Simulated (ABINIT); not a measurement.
## Diamond (Fd-3m, 2 atoms a cell): a self-consistent loop beyond G0W0, cycle by cycle

Wanted: G0W0 and self-consistent gaps of Diamond (Fd-3m, 2 atoms a cell), with the cost of the cycles.

Calculated with ABINIT 10.8.3; PBE and many-body steps on it, plane waves.

**What was measured.**

- Gap 5.47 eV: experimental band gap used as input; bulk crystal (quoted in “Enhanced Electron Emission Performance and Air‐Surface Stability in ScO‐Terminated Diamond for Thermionic Energy Converters”, 2024, pmc:11600692).

- Gap 5.5 eV: band gap, experimental literature value; bulk crystal (quoted in “Fermi level pinning by defects can explain the large reported carbon 1s binding energy variations in diamond”, 2019, arxiv:1902.02958).

### 1. Set-up

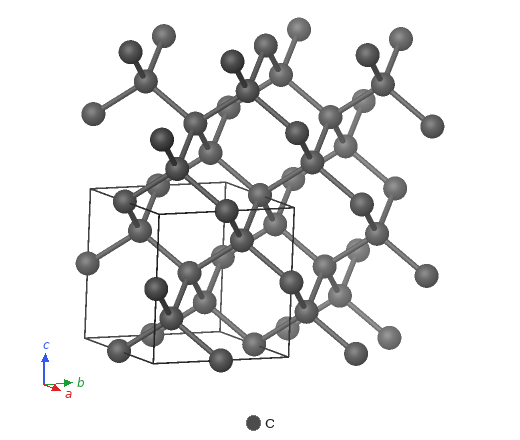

The starting structure, seen slightly off an axis (carbon dark grey). 1×2×2 cells are drawn. This picture shows the conventional cell, with its axes. Some periodic images of atoms are drawn too.

Coordinates:

```cif
data_structure
_symmetry_space_group_name_H-M 'P 1'
_symmetry_Int_Tables_number 1
_cell_length_a 2.5221
_cell_length_b 2.5221
_cell_length_c 2.5221
_cell_angle_alpha 60.000
_cell_angle_beta 60.000
_cell_angle_gamma 60.000
_cell_volume 11.34
loop_
_atom_site_label
_atom_site_type_symbol
_atom_site_fract_x
_atom_site_fract_y
_atom_site_fract_z
_atom_site_occupancy
C1 C 0.00000 0.00000 0.00000 1
C2 C 0.25000 0.25000 0.25000 1
```

The cell and positions come from the Crystallography Open Database and are kept as given unless a step says otherwise.

### 2. Empty states on the mesh, 8×8×8 mesh, 64 bands

This step: ABINIT 10.8.3; DFT, PBE, plane waves, norm-conserving pseudopotentials.

The sums over transitions need many empty states on a uniform mesh; this step solves for them.

File run.abi:

```
acell 3*1.0 Angstrom
rprim 
  -0.000000000000 1.783370000000 1.783370000000
  1.783370000000 -0.000000000000 1.783370000000
  1.783370000000 1.783370000000 0.000000000000
ntypat 1
znucl 6
natom 2
typat 1 1
xred 
  -0.000000000000 0.000000000000 0.000000000000
  0.250000000000 0.250000000000 0.250000000000
pp_dirpath "pseudos"
pseudos "C.upf"
ecut 37
ngkpt 8 8 8
nshiftk 1
shiftk 0 0 0
kptopt 1
chksymbreak 0
irdden 1
istwfk *1
nband 64
prtvol 0
optdriver 6
gwr_task "HDIAGO"
paral_kgb 0
occopt 1
indata_prefix "in"
outdata_prefix "out"
tmpdata_prefix "tmp"
```

Run with:

```
$ OMP_NUM_THREADS=1 mpirun -n 4 abinit run.abi > log
```

The log of the run:

```text
.Version 10.8.3 of ABINIT. v10.8.2 released Aug 2026.

 Symmetries : space group Fd -3 m (#227); Bravais cF (face-center cubic)
[... echo of the input left out ...]
== DATASET  1 ==================================================================
-   mpi_nproc: 4, omp_nthreads: 1 (-1 if OMP is not activated)

--- !DatasetInfo
iteration_state: {dtset: 1, }
dimensions: {natom: 2, nkpt: 29, mband: 64, nsppol: 1, nspinor: 1, nspden: 1, mpw: 869, }
cutoff_energies: {ecut:  37.0, pawecutdg:  -1.0, }
[...]
Indirect band gap semiconductor
 Fundamental gap:     4.190 (eV)
   VBM:    10.293 (eV) at k: [ 0.0000E+00,  0.0000E+00,  0.0000E+00]
   CBM:    14.483 (eV) at k: [ 3.7500E-01,  3.7500E-01,  0.0000E+00]
 Direct gap:         5.626 (eV) at k: [ 0.0000E+00,  0.0000E+00,  0.0000E+00]

== END DATASET(S) ==============================================================
================================================================================

 -outvars: echo values of variables after computation  --------
           etotal      0.0000000000E+00
            nband          64
             nkpt          29
          spgroup         227
 [... the other variables as echoed above ...]

 Calculation completed.
```

It took 7.4 s on 4 MPI ranks of Arm Neoverse V1, shared host; peak memory 0.28 GiB.

This step gave:

* gap: 4.190 eV
* k of the valence top: 0, 0, 0
* k of the conduction bottom: 0.375, 0.375, 0
* least direct gap: 5.626 eV
* k points computed: 29
* lowest point of the top converged band, above the valence top: 121.9261 eV

On this mesh the gap is 4.190 eV.

The density comes from a self-consistent run that is not shown.

### 3. Screening, 8×8×8 mesh, 56 bands, screening to 217.7 eV

The RPA dielectric matrix is built and inverted for each q.

This step: RPA screening on PBE, plane waves, norm-conserving pseudopotentials.

run.abi: that of step 2 with these lines changed.

```diff
@@ -20,10 +20,11 @@
 chksymbreak 0
-irdden 1
 istwfk *1
-nband 64
-prtvol 0
-optdriver 6
-gwr_task "HDIAGO"
-paral_kgb 0
 occopt 1
+irdwfk 1
+optdriver 3
+nband 56
+ecuteps 8
+inclvkb 2
+awtr 1
+symchi 1
 indata_prefix "in"
```

The log of the run:

```text
.Version 10.8.3 of ABINIT. v10.8.2 released Aug 2026.

 Symmetries : space group Fd -3 m (#227); Bravais cF (face-center cubic)
[... echo of the input left out ...]
== DATASET  1 ==================================================================
-   mpi_nproc: 4, omp_nthreads: 1 (-1 if OMP is not activated)

--- !DatasetInfo
iteration_state: {dtset: 1, }
dimensions: {natom: 2, nkpt: 29, mband: 56, nsppol: 1, nspinor: 1, nspden: 1, mpw: 869, }
cutoff_energies: {ecut:  37.0, pawecutdg:  -1.0, }
electrons: {nelect:   8.00000000E+00, charge:   0.00000000E+00, occopt:   1.00000000E+00, tsmear:   1.00000000E-02, }

 SCREENING: Calculation of the susceptibility and dielectric matrices

 Based on a program developped by R.W. Godby, V. Olevano, G. Onida, and L. Reining.
 Incorporated in ABINIT by V. Olevano, G.-M. Rignanese, and M. Torrent.
.Using double precision arithmetic ; gwpc =  8

[... cell and pseudopotentials left out ...]
--------------------------------------------------------------------------------

 ==== K-mesh for the wavefunctions ====
 Number of points in the irreducible wedge :    29
[... list of points left out ...]
 Together with 48 symmetry operations and time-reversal symmetry
 yields   512 points in the full Brillouin Zone.

 ==== Q-mesh for the screening function ====
 Number of points in the irreducible wedge :    29
[... list of points left out ...]
 Together with 48 symmetry operations and time-reversal symmetry
 yields   512 points in the full Brillouin Zone.

 setmesh: FFT mesh size selected  =    20x   20x   20
          total number of points  =         8000

 vcoul_init : cutoff-mode = AUXILIARY_FUNCTION
 q-points for optical limit:   1
     1)      0.000010    0.000020    0.000030

- screening: taking advantage of time-reversal symmetry
- Maximum band index for partially occupied states nbvw = 4
- Remaining bands to be divided among processors   nbcw = 52
- Number of bands treated by each node ~13

 Number of electrons calculated from density =    8.0000; Expected =    8.0000
 average of density, n =  0.104505
 r_s =    1.3170
 omega_plasma =   31.1835 [eV]

 calculating chi0 at frequencies [eV] :
  1    0.000000E+00    0.000000E+00
  2    0.000000E+00    3.118352E+01

--------------------------------------------------------------------------------
  q-point number  1        q = ( 0.000000, 0.000000, 0.000000) [r.l.u.]
--------------------------------------------------------------------------------
[... chi0 elements left out ...]
 For q-point:  0.000010 0.000020 0.000030
  dielectric constant =   5.5287
  dielectric constant without local fields =   5.9484

  Average fulfillment of the sum rule on Im[epsilon] for q-point    1 :     86.51  [%]
[... wings left out ...]
  q-point number  2        q = ( 0.125000, 0.000000, 0.000000) [r.l.u.]
--------------------------------------------------------------------------------
[... chi0 elements left out ...]
  Average fulfillment of the sum rule on Im[epsilon] for q-point    2 :     97.35  [%]

 [... 27 further q-points ...]
```

Elapsed: 32 s, on 4 MPI ranks; peak memory 0.6 GiB.

Numbers from this step:

* ε∞ with local fields, on this mesh, along the program's q direction: 5.529
* the same without local fields: 5.948
* plasma frequency: 31.18 eV
* plane waves in the screening matrix: 65

Local fields lower ε∞ by 7 %.

### 4. G0W0

The self-energy is evaluated for the states that the input lists, and the levels follow from it, in one-shot runs by the linearised quasiparticle equation.

This step: G0W0 on PBE, plane waves, norm-conserving pseudopotentials.

run.abi: that of step 3 with these lines changed.

```diff
@@ -23,8 +23,17 @@
 irdwfk 1
-optdriver 3
+optdriver 4
 nband 56
+gwcalctyp 0
+ecutsigx 37
+symsigma 1
+nkptgw 2
+kptgw 
+  0.0000000000 0.0000000000 0.0000000000
+  0.3750000000 0.3750000000 0.0000000000
+bdgw 
+  2 7
+  3 6
 ecuteps 8
-inclvkb 2
-awtr 1
-symchi 1
+irdscr 1
+ppmodel 1
 indata_prefix "in"
```

The log of the run:

```text
.Version 10.8.3 of ABINIT. v10.8.2 released Aug 2026.

 Symmetries : space group Fd -3 m (#227); Bravais cF (face-center cubic)
[... echo of the input left out ...]
== DATASET  1 ==================================================================
-   mpi_nproc: 4, omp_nthreads: 1 (-1 if OMP is not activated)

--- !DatasetInfo
iteration_state: {dtset: 1, }
dimensions: {natom: 2, nkpt: 29, mband: 56, nsppol: 1, nspinor: 1, nspden: 1, mpw: 869, }
cutoff_energies: {ecut:  37.0, pawecutdg:  -1.0, }
electrons: {nelect:   8.00000000E+00, charge:   0.00000000E+00, occopt:   1.00000000E+00, tsmear:   1.00000000E-02, }

 SIGMA: Calculation of the GW corrections

 Based on a program developped by R.W. Godby, V. Olevano, G. Onida, and L. Reining.
 Incorporated in ABINIT by V. Olevano, G.-M. Rignanese, and M. Torrent.
.Using double precision arithmetic ; gwpc =  8

[... cell and pseudopotentials left out ...]
--------------------------------------------------------------------------------

 ==== K-mesh for the wavefunctions ====
 Number of points in the irreducible wedge :    29
[... list of points left out ...]
 Together with 48 symmetry operations and time-reversal symmetry
 yields   512 points in the full Brillouin Zone.

 ==== Q-mesh for screening function ====
 Number of points in the irreducible wedge :    29
[... list of points left out ...]
 Together with 48 symmetry operations and time-reversal symmetry
 yields   512 points in the full Brillouin Zone.

 vcoul_init : cutoff-mode = AUXILIARY_FUNCTION
 q-points for optical limit:   1
     1)      0.000010    0.000020    0.000030
 setmesh: FFT mesh size selected  =    32x   32x   32
          total number of points  =        32768

 Number of electrons calculated from density =    8.0000; Expected =    8.0000
 average of density, n =  0.104505
 r_s =    1.3170
 omega_plasma =   31.1835 [eV]

 === KS Band Gaps ===
  >>>> For spin  1
   Minimum direct gap =   5.6255 [eV], located at k-point      :   0.0000  0.0000  0.0000
   Fundamental gap    =   4.1901 [eV], Top of valence bands at :   0.0000  0.0000  0.0000
                                       Bottom of conduction at :   0.3750  0.3750  0.0000
 SIGMA fundamental parameters:
 PLASMON POLE MODEL  1
 number of plane-waves for SigmaX                  869
 number of plane-waves for SigmaC and W             65
 number of plane-waves for wavefunctions           869
 number of bands                                    56
 number of independent spin polarizations            1
 number of spinorial components                      1
 number of k-points in IBZ                          29
 number of q-points in IBZ                          29
 number of symmetry operations                      48
 number of k-points in BZ                          512
 number of q-points in BZ                          512
 number of frequencies for dSigma/dE                 9
 frequency step for dSigma/dE [eV]                0.25
 number of omega for Sigma on real axis              0
 max omega for Sigma on real axis  [eV]           0.00
 zcut for avoiding poles [eV]                     0.10

 EPSILON^-1 parameters (SCR file):
 dimension of the eps^-1 matrix on file             65
 dimension of the eps^-1 matrix used                65
 number of plane-waves for wavefunctions           869
 number of bands                                    56
 number of q-points in IBZ                          29
 number of frequencies                               2
 number of real frequencies                          1
 number of imag frequencies                          1

 matrix elements of self-energy operator (all in [eV])

 Perturbative Calculation

--- !SelfEnergy_ee
iteration_state: {dtset: 1, }
kpoint     : [   0.000,    0.000,    0.000, ]
spin       : 1
KS_gap     :    5.626
QP_gap     :    7.356
Delta_QP_KS:    1.731
data: !SigmaeeData |
     Band     E0 <VxcDFT>   SigX SigC(E0)      Z dSigC/dE  Sig(E)    E-E0       E
        2  10.293 -16.962 -19.293   1.611   0.832  -0.202 -17.561  -0.598   9.695
        3  10.293 -16.962 -19.293   1.611   0.832  -0.202 -17.561  -0.598   9.695
        4  10.293 -16.962 -19.293   1.611   0.832  -0.202 -17.561  -0.598   9.695
        5  15.918 -15.643  -9.539  -4.744   0.833  -0.201 -14.510   1.133  17.051
        6  15.918 -15.643  -9.539  -4.744   0.833  -0.201 -14.510   1.133  17.051
        7  15.918 -15.643  -9.539  -4.744   0.833  -0.201 -14.510   1.133  17.051

--- !SelfEnergy_ee
iteration_state: {dtset: 1, }
kpoint     : [   0.375,    0.375,    0.000, ]
spin       : 1
KS_gap     :    9.944
QP_gap     :   11.586
Delta_QP_KS:    1.642
data: !SigmaeeData |
     Band     E0 <VxcDFT>   SigX SigC(E0)      Z dSigC/dE  Sig(E)    E-E0       E
        3   4.539 -15.969 -20.469   3.270   0.818  -0.223 -16.974  -1.006   3.533
        4   4.539 -15.969 -20.469   3.270   0.818  -0.223 -16.974  -1.006   3.533
        5  14.483 -14.094  -8.673  -4.666   0.842  -0.187 -13.458   0.636  15.119
        6  17.096 -13.238  -7.304  -5.206   0.843  -0.186 -12.624   0.614  17.710

== END DATASET(S) ==============================================================
================================================================================

 -outvars: echo values of variables after computation  --------
           etotal      0.0000000000E+00
            nband          56
             nkpt          29
          spgroup         227
 [... the other variables as echoed above ...]

 Calculation completed.
```

Wall time 4 s (4 MPI ranks); peak memory 0.56 GiB.

This step gave:

- G0W0 gap on the points computed: 5.424 eV
- starting gap on the mesh: 4.190 eV
- k of the valence top: 0, 0, 0
- k of the conduction bottom: 0.375, 0.375, 0
- Z at the valence top: 0.832
- Z at the conduction bottom: 0.842
- least direct G0W0 gap on the computed points: 7.356 eV

The gap on the mesh goes from 4.19 eV to 5.42 eV, a correction of +1.23 eV.

### 5. Self-consistent COHSEX, cycle 1

This step: self-consistent COHSEX on PBE, plane waves, norm-conserving pseudopotentials.

File run.abi:

```
acell 3*1.0 Angstrom
rprim 
  -0.000000000000 1.783370000000 1.783370000000
  1.783370000000 -0.000000000000 1.783370000000
  1.783370000000 1.783370000000 0.000000000000
ntypat 1
znucl 6
natom 2
typat 1 1
xred 
  -0.000000000000 0.000000000000 0.000000000000
  0.250000000000 0.250000000000 0.250000000000
pp_dirpath "pseudos"
pseudos "C.upf"
ecut 37
ngkpt 8 8 8
nshiftk 1
shiftk 0 0 0
kptopt 1
chksymbreak 0
istwfk *1
occopt 1
irdwfk 1
optdriver 4
nband 56
gwcalctyp 27
ecutsigx 37
symsigma 0
nkptgw 29
kptgw 
  0.0000000000 0.0000000000 0.0000000000
  0.1250000000 0.0000000000 0.0000000000
  0.2500000000 0.0000000000 0.0000000000
  0.3750000000 0.0000000000 0.0000000000
  0.5000000000 0.0000000000 0.0000000000
  0.1250000000 0.1250000000 0.0000000000
  0.2500000000 0.1250000000 0.0000000000
  0.3750000000 0.1250000000 0.0000000000
  0.5000000000 0.1250000000 0.0000000000
  -0.3750000000 0.1250000000 0.0000000000
  -0.2500000000 0.1250000000 0.0000000000
  -0.1250000000 0.1250000000 0.0000000000
  0.2500000000 0.2500000000 0.0000000000
  0.3750000000 0.2500000000 0.0000000000
  0.5000000000 0.2500000000 0.0000000000
  -0.3750000000 0.2500000000 0.0000000000
  -0.2500000000 0.2500000000 0.0000000000
  0.3750000000 0.3750000000 0.0000000000
  0.5000000000 0.3750000000 0.0000000000
  -0.3750000000 0.3750000000 0.0000000000
  0.5000000000 0.5000000000 0.0000000000
  0.3750000000 0.2500000000 0.1250000000
  0.5000000000 0.2500000000 0.1250000000
  -0.3750000000 0.2500000000 0.1250000000
  0.5000000000 0.3750000000 0.1250000000
  -0.3750000000 0.3750000000 0.1250000000
  -0.2500000000 0.3750000000 0.1250000000
  -0.3750000000 0.5000000000 0.1250000000
  -0.2500000000 0.5000000000 0.2500000000
bdgw 
  1 18
  1 18
  1 18
  1 18
  1 18
  1 18
  1 18
  1 18
  1 18
  1 18
  1 18
  1 18
  1 18
  1 18
  1 18
  1 18
  1 18
  1 18
  1 18
  1 18
  1 18
  1 18
  1 18
  1 18
  1 18
  1 18
  1 18
  1 18
  1 18
ecuteps 8
irdscr 1
indata_prefix "in"
outdata_prefix "out"
tmpdata_prefix "tmp"
```

The log of the run:

```text
.Version 10.8.3 of ABINIT. v10.8.2 released Aug 2026.

 Symmetries : space group Fd -3 m (#227); Bravais cF (face-center cubic)
[... echo of the input left out ...]
== DATASET  1 ==================================================================
-   mpi_nproc: 4, omp_nthreads: 1 (-1 if OMP is not activated)

--- !DatasetInfo
iteration_state: {dtset: 1, }
dimensions: {natom: 2, nkpt: 29, mband: 56, nsppol: 1, nspinor: 1, nspden: 1, mpw: 869, }
cutoff_energies: {ecut:  37.0, pawecutdg:  -1.0, }
electrons: {nelect:   8.00000000E+00, charge:   0.00000000E+00, occopt:   1.00000000E+00, tsmear:   1.00000000E-02, }

 SIGMA: Calculation of the GW corrections

 Based on a program developped by R.W. Godby, V. Olevano, G. Onida, and L. Reining.
 Incorporated in ABINIT by V. Olevano, G.-M. Rignanese, and M. Torrent.
.Using double precision arithmetic ; gwpc =  8

[... cell and pseudopotentials left out ...]
--------------------------------------------------------------------------------

 ==== K-mesh for the wavefunctions ====
 Number of points in the irreducible wedge :    29
[... list of points left out ...]
 Together with 48 symmetry operations and time-reversal symmetry
 yields   512 points in the full Brillouin Zone.

 ==== Q-mesh for screening function ====
 Number of points in the irreducible wedge :    29
[... list of points left out ...]
 Together with 48 symmetry operations and time-reversal symmetry
 yields   512 points in the full Brillouin Zone.

 vcoul_init : cutoff-mode = AUXILIARY_FUNCTION
 q-points for optical limit:   1
     1)      0.000010    0.000020    0.000030
 setmesh: FFT mesh size selected  =    32x   32x   32
          total number of points  =        32768

 Number of electrons calculated from density =    8.0000; Expected =    8.0000
[...]
QP_gap     :   17.253
Delta_QP_KS:    2.991
data: !SigmaeeData |
     Band     E_DFT   <VxcDFT>   E(N-1)  <Hhartree>   SigX  SigC[E(N-1)]    Z     dSigC/dE  Sig[E(N)]  DeltaE  E(N)_pert E(N)_diago
[...]
--- !SelfEnergy_ee
iteration_state: {dtset: 1, }
kpoint     : [  -0.250,    0.500,    0.250, ]
spin       : 1
KS_gap     :   19.016
QP_gap     :   22.336
Delta_QP_KS:    3.319
data: !SigmaeeData |
     Band     E_DFT   <VxcDFT>   E(N-1)  <Hhartree>   SigX  SigC[E(N-1)]    Z     dSigC/dE  Sig[E(N)]  DeltaE  E(N)_pert E(N)_diago
[...]
17    58.483   -14.025    58.483    72.508    -3.684   -10.102     1.000     0.000   -13.786     0.239    58.722    58.727
       18    58.483   -14.025    58.483    72.508    -3.684   -10.102     1.000     0.000   -13.786     0.239    58.722    58.727

 New Fermi energy :        3.637393E-01 Ha ,    9.897851E+00 eV
 New Exchange energy :    -3.199837E+00 Ha ,   -8.707200E+01 eV

 === QP Band Gaps ===
  >>>> For spin  1
   Minimum direct gap =   8.0488 [eV], located at k-point      :   0.0000  0.0000  0.0000
   Fundamental gap    =   6.3286 [eV], Top of valence bands at :   0.0000  0.0000  0.0000
                                       Bottom of conduction at :   0.3750  0.3750  0.0000

 writing QP data on file : out_QPS

 Convergence of QP corrections
 >>>>> For spin  1 <<<<<
.  kptgw no:  1; Maximum DeltaE = (  -6.025   0.000) for band index:  1
.  kptgw no:  2; Maximum DeltaE = (  -5.976   0.000) for band index:  1
.  kptgw no:  3; Maximum DeltaE = (  -5.832   0.000) for band index:  1
[...]
.  kptgw no: 28; Maximum DeltaE = (  -5.033   0.000) for band index:  1
.  kptgw no: 29; Maximum DeltaE = (  -5.018   0.000) for band index:  1

== END DATASET(S) ==============================================================
================================================================================

 -outvars: echo values of variables after computation  --------
           etotal      0.0000000000E+00
            nband          56
             nkpt          29
          spgroup         227
 [... the other variables as echoed above ...]

 Calculation completed.
```

Elapsed: 3.1 min, on 4 MPI ranks; peak memory 1.6 GiB.

Numbers from this step:

| Property | Result |
| --- | --- |
| quasiparticle gap on the mesh | 6.328 eV |
| gap of the density functional on the mesh | 4.190 eV |
| k of the valence top | 0, 0, 0 |
| k of the conduction bottom | 0.375, 0.375, 0 |
| Z at the valence top | 1 |
| Z at the conduction bottom | 1 |
| least direct quasiparticle gap on the computed points | 8.048 eV |

Against G0W0 in ABINIT (8×8×8 mesh, 56 bands, screening to 217.7 eV, Godby-Needs plasmon pole), the gap moves by +0.904 eV.

(Continued in part 2 of 3.)

[Paths, hosts, dates, memory and timing lines, banners, echoed tables and standing remarks are left out of the program output.]

[Logs are printed without paths, hosts, clocks, repeated set-up lines and the standing remarks that a program may print on its own settings, such as how far it seeks lower states.]

[Runs of the session that timed out or met a known fault of the program may be left out.]

[Hosts, paths, dates, database ids (printed as entryN), source tags and the programs' standing remarks are cut or masked in the printed files.]

[G0W0 gaps are taken among the corrected bands and points alone; a level outside them can change the order at an edge.]

[Where the unnamed code stands beside ABINIT at settings called matched, ABINIT's density can come from a denser mesh and the files from another edition; pairs whose starting gaps differed by over 0.03 eV were left out, so agreement reads better than it is.]
